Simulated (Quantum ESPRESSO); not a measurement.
Fields calculation, with input and output: TiBr3 (part 1 of 2)

The run: fields calculation of TiBr3 (Pm-3m, 4 atoms in the cell). Method and program: Kohn-Sham DFT of a periodic cell, rev-vdW-DF2, GBRV 1.5 PBE, no spin polarisation (Quantum ESPRESSO 7.5).

The structure was made by swapping elements on the sites of another compound; it need not be a known phase.

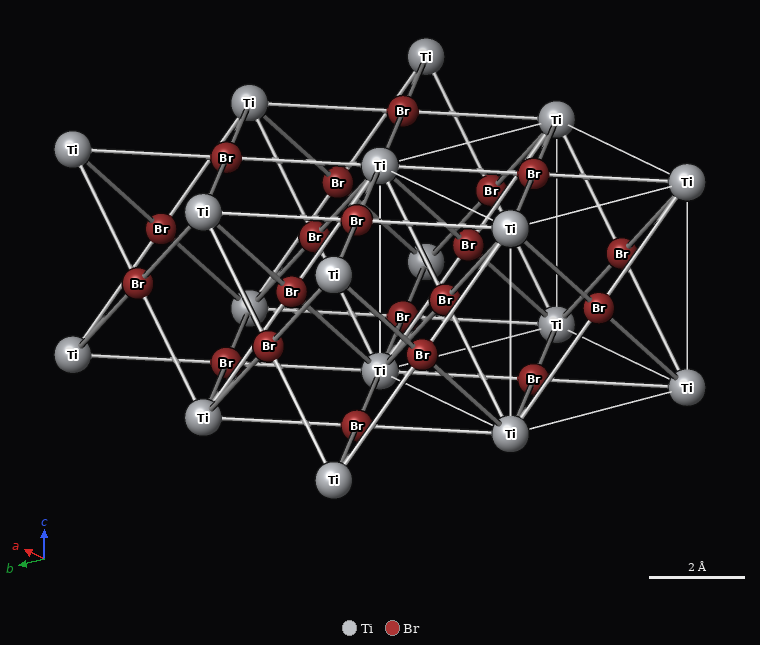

*The input geometry (ball-and-stick view of the cell of the calculation, repeated 2 × 2 × 1, seen at an oblique angle).*

**The input**
```
&CONTROL
  calculation = 'scf'
  prefix = 'pwscf'
  outdir = './tmp'
  pseudo_dir = './pseudo'
  tprnfor = .true.
  tstress = .true.
  disk_io = 'low'
/
&SYSTEM
  ibrav = 0
  nat = 4
  ntyp = 2
  ecutwfc = 45
  ecutrho = 360
  nbnd = 24
  input_dft = 'vdw-df2-b86r'
  occupations = 'smearing'
  smearing = 'fd'
  degauss = 0.01469973
/
&ELECTRONS
  conv_thr = 8d-10
  electron_maxstep = 120
  mixing_beta = 0.5
/
ATOMIC_SPECIES
Ti    47.8670 ti_pbe_v1.4.uspp.F.UPF
Br    79.9040 br_pbe_v1.4.uspp.F.UPF
CELL_PARAMETERS angstrom
   4.6561129100    0.0000000000    0.0000000000
   0.0000000000    4.6561129100    0.0000000000
   0.0000000000    0.0000000000    4.6561129100
ATOMIC_POSITIONS crystal
Ti     0.0000000000    0.0000000000    0.0000000000
Br     0.0000000000    0.5000000000    0.5000000000
Br     0.5000000000    0.0000000000    0.5000000000
Br     0.5000000000    0.5000000000    0.0000000000
K_POINTS automatic
6 6 6 0 0 0
```

**File pp_density.in**
```
&INPUTPP
  prefix = 'pwscf'
  outdir = './tmp'
  filplot = 'density.dat'
  plot_num = 0
/
&PLOT
  nfile = 1
  filepp(1) = 'density.dat'
  iflag = 3
  output_format = 6
  fileout = 'density.cube'
/
```

**File pp_potential.in**
```
&INPUTPP
  prefix = 'pwscf'
  outdir = './tmp'
  filplot = 'potential.dat'
  plot_num = 11
/
&PLOT
  nfile = 1
  filepp(1) = 'potential.dat'
  iflag = 3
  output_format = 6
  fileout = 'potential.cube'
/
```

**File pp_potential_ks.in**
```
&INPUTPP
  prefix = 'pwscf'
  outdir = './tmp'
  filplot = 'potential_ks.dat'
  plot_num = 1
/
&PLOT
  nfile = 1
  filepp(1) = 'potential_ks.dat'
  iflag = 3
  output_format = 6
  fileout = 'potential_ks.cube'
/
```

Machine: 1 thread of Intel Xeon @ 2.50GHz (Skylake/Cascade Lake), 16 GiB of memory available, shared host.

Launch command:
```bash
OMP_NUM_THREADS=1 pw.x -in pw.in > pw.out
OMP_NUM_THREADS=1 pp.x -in pp_density.in > pp_density.out
OMP_NUM_THREADS=1 pp.x -in pp_potential.in > pp_potential.out
OMP_NUM_THREADS=1 pp.x -in pp_potential_ks.in > pp_potential_ks.out
```

**What the program printed**
```
This program is part of the open-source Quantum ESPRESSO suite
     for quantum simulation of materials; please cite
         "P. Giannozzi et al., J. Phys.:Condens. Matter 21 395502 (2009);
         "P. Giannozzi et al., J. Phys.:Condens. Matter 29 465901 (2017);
         "P. Giannozzi et al., J. Chem. Phys. 152 154105 (2020);
          URL
     in publications or presentations arising from this work. More details at

     IMPORTANT: XC functional enforced from input :
     Exchange-correlation= VDW-DF2-B86R
                           (   1   4  26   0   2   0   0)
     Any further DFT definition will be discarded
     Please, verify this is what you really want

     Message from routine setup:
     using ibrav=0 with symmetry is DISCOURAGED, use correct ibrav instead

     G-vector sticks info
     --------------------
     sticks:   dense  smooth     PW     G-vecs:    dense   smooth      PW
     Sum        2217    1101    333                78517    27633    4553

     Using Slab Decomposition

     bravais-lattice index     =            0
     lattice parameter (alat)  =       8.7988  a.u.
     unit-cell volume          =     681.1882 (a.u.)^3
     number of atoms/cell      =            4
     number of atomic types    =            2
     number of electrons       =        33.00
     number of Kohn-Sham states=           24
     kinetic-energy cutoff     =      45.0000  Ry
     charge density cutoff     =     360.0000  Ry
     scf convergence threshold =      8.0E-10
     mixing beta               =       0.5000
     number of iterations used =            8  plain     mixing
     Exchange-correlation= VDW-DF2-B86R
                           (   1   4  26   0   2   0   0)

     celldm(1)=   8.798778  celldm(2)=   0.000000  celldm(3)=   0.000000
     celldm(4)=   0.000000  celldm(5)=   0.000000  celldm(6)=   0.000000

     crystal axes: (cart. coord. in units of alat)
               a(1) = (   1.000000   0.000000   0.000000 )
               a(2) = (   0.000000   1.000000   0.000000 )
               a(3) = (   0.000000   0.000000   1.000000 )

     reciprocal axes: (cart. coord. in units 2 pi/alat)
               b(1) = (  1.000000  0.000000  0.000000 )
               b(2) = (  0.000000  1.000000  0.000000 )
               b(3) = (  0.000000  0.000000  1.000000 )

     PseudoPot. # 1 for Ti read from file:
     ti_pbe_v1.4.uspp.F.UPF
     Pseudo is Ultrasoft + core correction, Zval = 12.0
     Generated by new atomic code, or converted to UPF format
     Using radial grid of  851 points,  6 beta functions with:
                l(1) =   0
                l(2) =   0
                l(3) =   1
                l(4) =   1
                l(5) =   2
                l(6) =   2
     Q(r) pseudized with  6 coefficients,  rinner =    1.000   1.000   1.000
                                                       1.000   1.000

     PseudoPot. # 2 for Br read from file:
     br_pbe_v1.4.uspp.F.UPF
     Pseudo is Ultrasoft + core correction, Zval =  7.0
     Generated by new atomic code, or converted to UPF format
     Using radial grid of  879 points,  6 beta functions with:
                l(1) =   0
                l(2) =   0
                l(3) =   1
                l(4) =   1
                l(5) =   2
                l(6) =   2
     Q(r) pseudized with  8 coefficients,  rinner =    1.100   1.100   1.100
                                                       1.100   1.100

     atomic species   valence    mass     pseudopotential
     Ti               12.00    47.86700     Ti( 1.00)
     Br                7.00    79.90400     Br( 1.00)

     48 Sym. Ops., with inversion, found

   Cartesian axes

     site n.     atom                  positions (alat units)
         1        Ti     tau(   1) = (   0.0000000   0.0000000   0.0000000  )
         2        Br     tau(   2) = (   0.0000000   0.5000000   0.5000000  )
         3        Br     tau(   3) = (   0.5000000   0.0000000   0.5000000  )
         4        Br     tau(   4) = (   0.5000000   0.5000000   0.0000000  )

     number of k points=    20  Fermi-Dirac smearing, width (Ry)=  0.0147
                       cart. coord. in units 2pi/alat
        k(    1) = (   0.0000000   0.0000000   0.0000000), wk =   0.0092593
        k(    2) = (   0.0000000   0.0000000   0.1666667), wk =   0.0555556
        k(    3) = (   0.0000000   0.0000000   0.3333333), wk =   0.0555556
        k(    4) = (   0.0000000   0.0000000  -0.5000000), wk =   0.0277778
        k(    5) = (   0.0000000   0.1666667   0.1666667), wk =   0.1111111
        k(    6) = (   0.0000000   0.1666667   0.3333333), wk =   0.2222222
        k(    7) = (   0.0000000   0.1666667  -0.5000000), wk =   0.1111111
        k(    8) = (   0.0000000   0.3333333   0.3333333), wk =   0.1111111
        k(    9) = (   0.0000000   0.3333333  -0.5000000), wk =   0.1111111
        k(   10) = (   0.0000000  -0.5000000  -0.5000000), wk =   0.0277778
        k(   11) = (   0.1666667   0.1666667   0.1666667), wk =   0.0740741
        k(   12) = (   0.1666667   0.1666667   0.3333333), wk =   0.2222222
        k(   13) = (   0.1666667   0.1666667  -0.5000000), wk =   0.1111111
        k(   14) = (   0.1666667   0.3333333   0.3333333), wk =   0.2222222
        k(   15) = (   0.1666667   0.3333333  -0.5000000), wk =   0.2222222
        k(   16) = (   0.1666667  -0.5000000  -0.5000000), wk =   0.0555556
        k(   17) = (   0.3333333   0.3333333   0.3333333), wk =   0.0740741
        k(   18) = (   0.3333333   0.3333333  -0.5000000), wk =   0.1111111
        k(   19) = (   0.3333333  -0.5000000  -0.5000000), wk =   0.0555556
        k(   20) = (  -0.5000000  -0.5000000  -0.5000000), wk =   0.0092593

     Dense  grid:    78517 G-vectors     FFT dimensions: (  54,  54,  54)

     Smooth grid:    27633 G-vectors     FFT dimensions: (  40,  40,  40)

     Check: negative core charge=   -0.000004

     Initial potential from superposition of free atoms

     starting charge      31.9999, renormalised to      33.0000

     negative rho (up, down):  1.003E-03 0.000E+00

     %%%%%%%%%%%%%%%%%%%%%%%%%%%%%%%%%%%%%%%%%%%%%%%%%%%%%%%%%%%%%%%%%%%%%%%%
     %                                                                      %
     % You are using vdW-DF, which was implemented by the Thonhauser group. %
     % Please cite the following two papers that made this development      %
     % possible and the two reviews that describe the various versions:     %
     %                                                                      %
     %   T. Thonhauser et al., PRL 115, 136402 (2015).                      %
     %   T. Thonhauser et al., PRB 76, 125112 (2007).                       %
     %   K. Berland et al., Rep. Prog. Phys. 78, 066501 (2015).             %
     %   D.C. Langreth et al., J. Phys.: Condens. Matter 21, 084203 (2009). %
     %                                                                      %
     % If you are calculating stress with vdW-DF, please also cite:         %
     %                                                                      %
     %   R. Sabatini et al., J. Phys.: Condens. Matter 24, 424209 (2012).   %
     %                                                                      %
     %%%%%%%%%%%%%%%%%%%%%%%%%%%%%%%%%%%%%%%%%%%%%%%%%%%%%%%%%%%%%%%%%%%%%%%%

     %%%%%%%%%%%%%%%%%%%%%%%%%%%%%%%%%%%%%%%%%%%%%%%%%%%%%%%%%%%%%%%%%%%%%%%%
     %                                                                      %
     %  vdW-DF NEWS:                                                        %
     %                                                                      %
     %  * vdW-DF3 is now available. DOI: 10.1021/acs.jctc.0c00471           %
     %    use with input_dft = 'vdW-DF3-opt1' or 'vdW-DF3-opt2'             %
     %                                                                      %
     %  * Unscreened and range-separated hybrid vdW-DF-cx functionals       %
     %    DOI: 10.1063/1.4986522 and 10.1088/1361-648X/ac2ad2               %
     %    use with input_dft = 'vdW-DF-cx0'    and 'vdW-DF-ahcx'            %
     %  * Unscreened and range-separated hybrid vdW-DF2-b86r functionals    %
     %    DOI: 10.1063/1.4986522 and DOI: 10.1103/PhysRevX.12.041003        %
     %    use with input_dft = 'vdW-DF2-br0' and 'vdW-DF2-ahbr'             %
     %                                                                      %
     %%%%%%%%%%%%%%%%%%%%%%%%%%%%%%%%%%%%%%%%%%%%%%%%%%%%%%%%%%%%%%%%%%%%%%%%

     Starting wfcs are   22 randomized atomic wfcs +    2 random wfcs

     Self-consistent Calculation

     iteration #  1     ecut=    45.00 Ry     beta= 0.50
     Davidson diagonalization with overlap
     ethr =  1.00E-02,  avg # of iterations =  3.9

     negative rho (up, down):  4.072E-04 0.000E+00

     total energy              =    -258.31210871 Ry
     estimated scf accuracy    <       2.15701881 Ry

     iteration #  2     ecut=    45.00 Ry     beta= 0.50
     Davidson diagonalization with overlap
     ethr =  6.54E-03,  avg # of iterations =  5.7

     negative rho (up, down):  5.892E-04 0.000E+00

     total energy              =    -260.00297005 Ry
     estimated scf accuracy    <       5.01079549 Ry

     iteration #  3     ecut=    45.00 Ry     beta= 0.50
     Davidson diagonalization with overlap
     ethr =  6.54E-03,  avg # of iterations =  3.1

     negative rho (up, down):  7.045E-04 0.000E+00

     total energy              =    -259.67823625 Ry
     estimated scf accuracy    <       1.83728586 Ry

     iteration #  4     ecut=    45.00 Ry     beta= 0.50
     Davidson diagonalization with overlap
     ethr =  5.57E-03,  avg # of iterations =  3.1

     negative rho (up, down):  7.077E-04 0.000E+00

     total energy              =    -259.76651216 Ry
     estimated scf accuracy    <       0.28173570 Ry

     iteration #  5     ecut=    45.00 Ry     beta= 0.50
     Davidson diagonalization with overlap
     ethr =  8.54E-04,  avg # of iterations =  2.6

     negative rho (up, down):  6.310E-04 0.000E+00

     total energy              =    -259.76840018 Ry
     estimated scf accuracy    <       0.02967598 Ry

     iteration #  6     ecut=    45.00 Ry     beta= 0.50
     Davidson diagonalization with overlap
     ethr =  8.99E-05,  avg # of iterations =  3.4

     negative rho (up, down):  6.234E-04 0.000E+00

     total energy              =    -259.76734916 Ry
     estimated scf accuracy    <       0.36648975 Ry

     iteration #  7     ecut=    45.00 Ry     beta= 0.50
     Davidson diagonalization with overlap
     ethr =  8.99E-05,  avg # of iterations =  1.0

     negative rho (up, down):  6.287E-04 0.000E+00

     total energy              =    -259.77746704 Ry
     estimated scf accuracy    <       0.00842724 Ry

     iteration #  8     ecut=    45.00 Ry     beta= 0.50
     Davidson diagonalization with overlap
     ethr =  2.55E-05,  avg # of iterations =  1.6

     negative rho (up, down):  6.248E-04 0.000E+00

     total energy              =    -259.77628168 Ry
     estimated scf accuracy    <       0.02750040 Ry

     iteration #  9     ecut=    45.00 Ry     beta= 0.50
     Davidson diagonalization with overlap
     ethr =  2.55E-05,  avg # of iterations =  1.0

     negative rho (up, down):  6.243E-04 0.000E+00

     total energy              =    -259.77664627 Ry
     estimated scf accuracy    <       0.00365383 Ry

     iteration # 10     ecut=    45.00 Ry     beta= 0.50
     Davidson diagonalization with overlap
     ethr =  1.11E-05,  avg # of iterations =  1.0

     negative rho (up, down):  6.231E-04 0.000E+00

     total energy              =    -259.77652250 Ry
     estimated scf accuracy    <       0.00198929 Ry

     iteration # 11     ecut=    45.00 Ry     beta= 0.50
     Davidson diagonalization with overlap
     ethr =  6.03E-06,  avg # of iterations =  1.1

     negative rho (up, down):  6.225E-04 0.000E+00

     total energy              =    -259.77657235 Ry
     estimated scf accuracy    <       0.00008649 Ry

     iteration # 12     ecut=    45.00 Ry     beta= 0.50
     Davidson diagonalization with overlap
     ethr =  2.62E-07,  avg # of iterations =  2.5

     negative rho (up, down):  6.224E-04 0.000E+00

     total energy              =    -259.77657271 Ry
     estimated scf accuracy    <       0.00001687 Ry

     iteration # 13     ecut=    45.00 Ry     beta= 0.50
     Davidson diagonalization with overlap
     ethr =  5.11E-08,  avg # of iterations =  1.9

     negative rho (up, down):  6.224E-04 0.000E+00

     total energy              =    -259.77657363 Ry
     estimated scf accuracy    <       0.00000009 Ry

     iteration # 14     ecut=    45.00 Ry     beta= 0.50
     Davidson diagonalization with overlap
     ethr =  2.75E-10,  avg # of iterations =  4.0

     negative rho (up, down):  6.224E-04 0.000E+00

     total energy              =    -259.77657365 Ry
     estimated scf accuracy    <       0.00000021 Ry

     iteration # 15     ecut=    45.00 Ry     beta= 0.50
     Davidson diagonalization with overlap
     ethr =  2.75E-10,  avg # of iterations =  1.0

     negative rho (up, down):  6.223E-04 0.000E+00

     total energy              =    -259.77657364 Ry
     estimated scf accuracy    <       0.00000028 Ry

     iteration # 16     ecut=    45.00 Ry     beta= 0.50
     Davidson diagonalization with overlap
     ethr =  2.75E-10,  avg # of iterations =  1.0

     negative rho (up, down):  6.223E-04 0.000E+00

     total energy              =    -259.77657364 Ry
     estimated scf accuracy    <       0.00000009 Ry

     iteration # 17     ecut=    45.00 Ry     beta= 0.50
     Davidson diagonalization with overlap
     ethr =  2.69E-10,  avg # of iterations =  1.0

     negative rho (up, down):  6.223E-04 0.000E+00

     total energy              =    -259.77657364 Ry
     estimated scf accuracy    <          9.0E-09 Ry

     iteration # 18     ecut=    45.00 Ry     beta= 0.50
     Davidson diagonalization with overlap
     ethr =  2.72E-11,  avg # of iterations =  2.0

     negative rho (up, down):  6.223E-04 0.000E+00

     total energy              =    -259.77657364 Ry
     estimated scf accuracy    <          3.6E-09 Ry

     iteration # 19     ecut=    45.00 Ry     beta= 0.50
     Davidson diagonalization with overlap
     ethr =  1.08E-11,  avg # of iterations =  1.2

     negative rho (up, down):  6.222E-04 0.000E+00

     total energy              =    -259.77657364 Ry
     estimated scf accuracy    <          1.3E-09 Ry
```

Run time: the Quantum ESPRESSO run behind this (4 atoms in its input) needed 6.9 min of wall time on one thread of Intel Xeon Platinum 8259CL (Skylake/Cascade Lake). The machine was shared with other jobs.
